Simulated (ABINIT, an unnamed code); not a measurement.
# K2PtC2 (P-3m1): G0W0 with ABINIT, start to end, part 2 of 2

Aim: the G0W0 gap of K2PtC2 (P-3m1) on LDA, step by step.

ABINIT 10.8.3; LDA and many-body steps on it, plane waves. Known limits of the many-body steps: not at the basis limit; mesh may overstate the screening; no spin polarisation; d states lean on the start; no spin-orbit coupling; coarse k mesh.

So far. Step 2 (Ground state): The gap is indirect, with the least direct gap 0.04 eV higher. Step 3 (Empty states on the mesh, 3×3×2 mesh, 88 bands): On this mesh the gap is 1.142 eV. The earlier step found 0.823 eV, so this mesh misses an edge.

### 4. Screening, 3×3×2 mesh, 80 bands, screening to 98 eV

The RPA dielectric matrix is built and inverted for each q.

This step: RPA screening on LDA, plane waves, norm-conserving pseudopotentials.

Contents of run.abi:

```
acell 3*1.0 Angstrom
rprim 
  5.138339320813 -0.000000000003 0.000000000000
  -2.569169660404 4.449932385090 0.000000000000
  0.000000000000 0.000000000000 5.194543300000
ntypat 3
znucl 19 78 6
natom 5
typat 1 1 2 3 3
xred 
  0.333333333333 0.666666666667 0.778237730000
  0.666666666667 0.333333333333 0.221762270000
  0.000000000000 0.000000000000 0.500000000000
  0.000000000000 0.000000000000 0.877886530000
  0.000000000000 0.000000000000 0.122113470000
pp_dirpath "pseudos"
pseudos "K.upf, Pt.upf, C.upf"
ecut 37
ngkpt 3 3 2
nshiftk 1
shiftk 0 0 0
kptopt 1
chksymbreak 0
istwfk *1
occopt 1
irdwfk 1
optdriver 3
nband 80
ecuteps 3.6
inclvkb 2
awtr 1
symchi 1
indata_prefix "in"
outdata_prefix "out"
tmpdata_prefix "tmp"
```

The run is started by

```sh
$ OMP_NUM_THREADS=1 mpirun -n 4 abinit run.abi > log
```

Numbers of over 12 decimals in the logs are rounded to 6 here.

The log of the run:

```text
.Version 10.8.3 of ABINIT. v10.8.2 released Aug 2026.

 Symmetries : space group P-3 m 1 (#164); Bravais hP (primitive hexag.)
[... echo of the input left out ...]
== DATASET  1 ==================================================================
-   mpi_nproc: 4, omp_nthreads: 1 (-1 if OMP is not activated)

--- !DatasetInfo
iteration_state: {dtset: 1, }
dimensions: {natom: 5, nkpt: 6, mband: 80, nsppol: 1, nspinor: 1, nspden: 1, mpw: 8625, }
cutoff_energies: {ecut:  37.0, pawecutdg:  -1.0, }
electrons: {nelect:   4.40000000E+01, charge:   0.00000000E+00, occopt:   1.00000000E+00, tsmear:   1.00000000E-02, }

 SCREENING: Calculation of the susceptibility and dielectric matrices

 Based on a program developped by R.W. Godby, V. Olevano, G. Onida, and L. Reining.
 Incorporated in ABINIT by V. Olevano, G.-M. Rignanese, and M. Torrent.
.Using double precision arithmetic ; gwpc =  8

[... cell and pseudopotentials left out ...]
--------------------------------------------------------------------------------

 ==== K-mesh for the wavefunctions ====
 Number of points in the irreducible wedge :     6
[... list of points left out ...]
 Together with 12 symmetry operations and time-reversal symmetry
 yields    18 points in the full Brillouin Zone.

 ==== Q-mesh for the screening function ====
 Number of points in the irreducible wedge :     6
[... list of points left out ...]
 Together with 12 symmetry operations and time-reversal symmetry
 yields    18 points in the full Brillouin Zone.

 setmesh: FFT mesh size selected  =    32x   32x   36
          total number of points  =        36864

 vcoul_init : cutoff-mode = AUXILIARY_FUNCTION
 q-points for optical limit:   1
     1)      0.000010    0.000020    0.000030

- screening: taking advantage of time-reversal symmetry
- Maximum band index for partially occupied states nbvw = 22
- Remaining bands to be divided among processors   nbcw = 58
- Number of bands treated by each node ~14

 Number of electrons calculated from density =   44.0000; Expected =   44.0000
 average of density, n =  0.054895
 r_s =    1.6323
 omega_plasma =   22.6007 [eV]

 calculating chi0 at frequencies [eV] :
  1    0.000000E+00    0.000000E+00
  2    0.000000E+00    2.260070E+01

--------------------------------------------------------------------------------
  q-point number  1        q = ( 0.000000, 0.000000, 0.000000) [r.l.u.]
--------------------------------------------------------------------------------
[... chi0 elements left out ...]
 For q-point:  0.000010 0.000020 0.000030
  dielectric constant =  28.7097
  dielectric constant without local fields =  35.6690

  Average fulfillment of the sum rule on Im[epsilon] for q-point    1 :     44.31  [%]
[... wings left out ...]
  q-point number  2        q = ( 0.333333, 0.000000, 0.000000) [r.l.u.]
--------------------------------------------------------------------------------
[... chi0 elements left out ...]
  Average fulfillment of the sum rule on Im[epsilon] for q-point    2 :     54.25  [%]

 [... 4 further q-points ...]
```

This step gave:

```
ε∞ with local fields, on this mesh, along the program's q direction : 28.71
the same without local fields                                       : 35.67
plasma frequency                                                    : 22.60 eV
plane waves in the screening matrix                                 : 255
```

Local fields lower ε∞ by 20 %. On a Γ-centred mesh this coarse the value itself is usually too large, while a short band sum pulls it down.

### 5. Self-energy, 3×3×2 mesh, 80 bands, screening to 98 eV

The self-energy is evaluated for the states that the input lists, and the levels follow from it, in one-shot runs by the linearised quasiparticle equation.

This step: G0W0 on LDA, plane waves, norm-conserving pseudopotentials.

Edit run.abi of step 4 so:

```diff
@@ -26,8 +26,19 @@
 irdwfk 1
-optdriver 3
+optdriver 4
 nband 80
+gwcalctyp 0
+ecutsigx 37
+symsigma 1
+nkptgw 3
+kptgw 
+  0.0000000000 0.0000000000 0.5000000000
+  0.3333333333 0.0000000000 0.5000000000
+  0.0000000000 0.0000000000 0.0000000000
+bdgw 
+  21 24
+  21 24
+  21 24
 ecuteps 3.6
-inclvkb 2
-awtr 1
-symchi 1
+irdscr 1
+ppmodel 1
 indata_prefix "in"
```

The log of the run:

```text
.Version 10.8.3 of ABINIT. v10.8.2 released Aug 2026.

 Symmetries : space group P-3 m 1 (#164); Bravais hP (primitive hexag.)
[... echo of the input left out ...]
== DATASET  1 ==================================================================
-   mpi_nproc: 4, omp_nthreads: 1 (-1 if OMP is not activated)

--- !DatasetInfo
iteration_state: {dtset: 1, }
dimensions: {natom: 5, nkpt: 6, mband: 80, nsppol: 1, nspinor: 1, nspden: 1, mpw: 8625, }
cutoff_energies: {ecut:  37.0, pawecutdg:  -1.0, }
electrons: {nelect:   4.40000000E+01, charge:   0.00000000E+00, occopt:   1.00000000E+00, tsmear:   1.00000000E-02, }

 SIGMA: Calculation of the GW corrections

 Based on a program developped by R.W. Godby, V. Olevano, G. Onida, and L. Reining.
 Incorporated in ABINIT by V. Olevano, G.-M. Rignanese, and M. Torrent.
.Using double precision arithmetic ; gwpc =  8

[... cell and pseudopotentials left out ...]
--------------------------------------------------------------------------------

 ==== K-mesh for the wavefunctions ====
 Number of points in the irreducible wedge :     6
[... list of points left out ...]
 Together with 12 symmetry operations and time-reversal symmetry
 yields    18 points in the full Brillouin Zone.

 ==== Q-mesh for screening function ====
 Number of points in the irreducible wedge :     6
[... list of points left out ...]
 Together with 12 symmetry operations and time-reversal symmetry
 yields    18 points in the full Brillouin Zone.

 vcoul_init : cutoff-mode = AUXILIARY_FUNCTION
 q-points for optical limit:   1
     1)      0.000010    0.000020    0.000030
 setmesh: FFT mesh size selected  =    48x   48x   54
          total number of points  =       124416

 Number of electrons calculated from density =   44.0000; Expected =   44.0000
 average of density, n =  0.054895
 r_s =    1.6323
 omega_plasma =   22.6007 [eV]

 === KS Band Gaps ===
  >>>> For spin  1
   Minimum direct gap =   1.1707 [eV], located at k-point      :   0.3333  0.0000  0.5000
   Fundamental gap    =   1.1416 [eV], Top of valence bands at :   0.0000  0.0000  0.5000
                                       Bottom of conduction at :   0.3333  0.0000  0.5000
 SIGMA fundamental parameters:
 PLASMON POLE MODEL  1
 number of plane-waves for SigmaX                 8589
 number of plane-waves for SigmaC and W            255
 number of plane-waves for wavefunctions          8589
 number of bands                                    80
 number of independent spin polarizations            1
 number of spinorial components                      1
 number of k-points in IBZ                           6
 number of q-points in IBZ                           6
 number of symmetry operations                      12
 number of k-points in BZ                           18
 number of q-points in BZ                           18
 number of frequencies for dSigma/dE                 9
 frequency step for dSigma/dE [eV]                0.25
 number of omega for Sigma on real axis              0
 max omega for Sigma on real axis  [eV]           0.00
 zcut for avoiding poles [eV]                     0.10

 EPSILON^-1 parameters (SCR file):
 dimension of the eps^-1 matrix on file            255
 dimension of the eps^-1 matrix used               255
 number of plane-waves for wavefunctions          8589
 number of bands                                    80
 number of q-points in IBZ                           6
 number of frequencies                               2
 number of real frequencies                          1
 number of imag frequencies                          1

 matrix elements of self-energy operator (all in [eV])

 Perturbative Calculation

--- !SelfEnergy_ee
iteration_state: {dtset: 1, }
kpoint     : [   0.000,    0.000,    0.500, ]
spin       : 1
KS_gap     :    2.019
QP_gap     :    3.126
Delta_QP_KS:    1.108
data: !SigmaeeData |
     Band     E0 <VxcDFT>   SigX SigC(E0)      Z dSigC/dE  Sig(E)    E-E0       E
       21   3.802 -18.380 -21.546   3.496   0.770  -0.299 -18.126   0.254   4.056
       22   3.802 -18.380 -21.546   3.496   0.770  -0.299 -18.126   0.254   4.056
       23   5.821 -11.100  -6.618  -2.779   0.799  -0.251  -9.739   1.362   7.183
       24   5.821 -11.100  -6.618  -2.779   0.799  -0.251  -9.739   1.362   7.183

--- !SelfEnergy_ee
iteration_state: {dtset: 1, }
kpoint     : [   0.333,    0.000,    0.500, ]
spin       : 1
KS_gap     :    1.171
QP_gap     :    1.916
Delta_QP_KS:    0.745
data: !SigmaeeData |
     Band     E0 <VxcDFT>   SigX SigC(E0)      Z dSigC/dE  Sig(E)    E-E0       E
       21   3.751 -18.317 -21.517   3.515   0.771  -0.297 -18.074   0.243   3.994
       22   3.773 -18.261 -21.416   3.474   0.770  -0.298 -18.015   0.246   4.019
       23   4.944 -10.041  -6.257  -2.555   0.807  -0.240  -9.049   0.991   5.935
       24   5.963 -11.183  -6.786  -2.764   0.798  -0.253  -9.880   1.303   7.267

--- !SelfEnergy_ee
iteration_state: {dtset: 1, }
kpoint     : [   0.000,    0.000,    0.000, ]
spin       : 1
KS_gap     :    4.930
QP_gap     :    5.712
Delta_QP_KS:    0.782
data: !SigmaeeData |
     Band     E0 <VxcDFT>   SigX SigC(E0)      Z dSigC/dE  Sig(E)    E-E0       E
       21   2.347 -19.266 -23.897   4.764   0.751  -0.331 -19.166   0.100   2.447
       22   2.347 -19.266 -23.897   4.764   0.751  -0.331 -19.166   0.100   2.447
       23   7.278  -9.570  -5.253  -3.242   0.820  -0.220  -8.689   0.881   8.159
       24   7.775  -7.757  -3.120  -3.464   0.825  -0.212  -6.790   0.967   8.742

== END DATASET(S) ==============================================================
================================================================================

 -outvars: echo values of variables after computation  --------
           etotal      0.0000000000E+00
            nband          80
             nkpt           6
          spgroup         164
 [... the other variables as echoed above ...]

 Calculation completed.
```

Numbers from this step:

| Quantity | Value |
| --- | --- |
| G0W0 gap on the points computed | 1.879 eV |
| starting gap on the mesh | 1.142 eV |
| k of the valence top | 0, 0, 0.5 |
| k of the conduction bottom | 0.3333, 0, 0.5 |
| Z at the valence top | 0.77 |
| Z at the conduction bottom | 0.807 |
| least direct G0W0 gap on the computed points | 1.916 eV |

The gap on the mesh goes from 1.14 eV to 1.88 eV, a correction of +0.74 eV. The start differs from the 0.82 eV found before because the two sample other k points.

Limits: finite bands, cutoff and mesh; no spin polarisation; d states lean on the start; no spin-orbit coupling; coarse k mesh. v1 is the top filled band, c1 the lowest empty one. The levels before and after the correction (eV, zero at the valence-band top of each column):

```
           conduction bottom  valence top
Kohn-Sham               1.14         0.00
     G0W0               1.88         0.00
```

```
                      level  energy (eV)
Kohn-Sham   (0 0 0.5) v2-v1        0.000
Kohn-Sham   (0 0 0.5) c1-c2        2.019
Kohn-Sham  (0.333 0 0.5) v2       -0.051
Kohn-Sham  (0.333 0 0.5) v1       -0.029
Kohn-Sham  (0.333 0 0.5) c1        1.142
Kohn-Sham  (0.333 0 0.5) c2        2.161
     G0W0   (0 0 0.5) v2-v1        0.000
     G0W0   (0 0 0.5) c1-c2        3.127
     G0W0  (0.333 0 0.5) v2       -0.062
     G0W0  (0.333 0 0.5) v1       -0.037
     G0W0  (0.333 0 0.5) c1        1.879
     G0W0  (0.333 0 0.5) c2        3.211
```

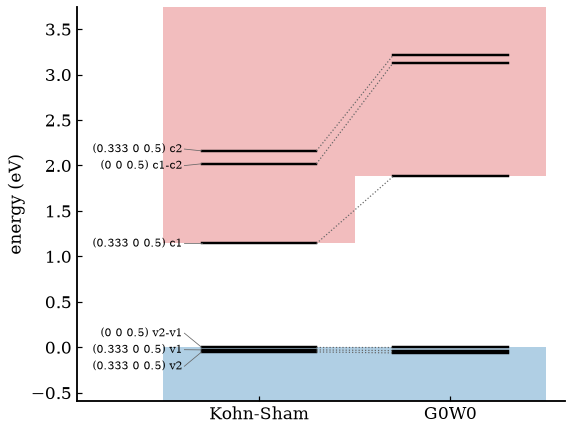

Levels before and after the correction. Shaded: valence and conduction bands.

### 7. Outcome

```
LDA gap                              : 0.82 eV, indirect (only 38 meV under the direct gap)
G0W0 gap on the mesh                 : 1.88 eV
G0W0 gap over the zone (rigid shift) : 1.56 eV
GW settings                          : 3×3×2 mesh, 80 bands, screening to 98 eV, Godby-Needs plasmon pole
known limits                         : not at the basis limit; mesh may overstate the screening; no spin polarisation; d states lean on the start; no spin-orbit coupling; coarse k mesh
```

In words: G0W0 moves the gap on the mesh from 1.14 eV to 1.88 eV (+0.74 eV), with Z of 0.77 and 0.81 at the edges. The mesh misses the band edges by 0.32 eV in all; a rigid shift gives 1.56 eV for the zone. Local fields lower the RPA ε∞ on this mesh from 35.67 to 28.71; a Γ-centred mesh this coarse tends to raise both, most where the direct gap is narrow, while a short band sum lowers them. Only 3 of the mesh's irreducible points were corrected, so a valley elsewhere could overtake. The dearest step here is «ground state». Bands and cutoff are finite, so the gap is not at the basis limit. The miss can reach some tenths of an eV and take either sign; the mesh is an error of its own. In the G0W0 run levels were corrected at 3 k points alone, so a gap called «on the mesh» is the least over those, and an edge elsewhere would be missed. A denser mesh or path gives a starting gap of 0.82 eV: the GW mesh misses a band edge, so its gaps are not the fundamental one. The 3×3×2 mesh is coarse for this cell, which bears on the long-range parts of exchange and screening. The RPA ε∞ on this mesh reaches over 25; with a narrow direct gap a coarse mesh can overstate it, and the correction is then too small. The runs have no spin polarisation. For a closed low-spin shell that is the natural state; where a d or f shell is open it is a constraint, and the gap is then not the crystal's own. With d states at the gap, one-shot GW leans hard on its start. The many-body steps are scalar-relativistic: spin-orbit coupling is not in them.

[Paths, hosts, dates, memory and timing lines, banners, echoed tables and standing remarks are left out of the program output.]

[Logs are printed without paths, hosts, clocks, repeated set-up lines and the standing remarks that a program may print on its own settings, such as how far it seeks lower states.]

[Runs of the session that timed out or met a known fault of the program may be left out.]

[Hosts, paths, dates, database ids (printed as entryN), source tags and the programs' standing remarks are cut or masked in the printed files.]

[G0W0 gaps are taken among the corrected bands and points alone; a level outside them can change the order at an edge.]

[Where the unnamed code stands beside ABINIT at settings called matched, ABINIT's density can come from a denser mesh and the files from another edition; pairs whose starting gaps differed by over 0.03 eV were left out, so agreement reads better than it is.]
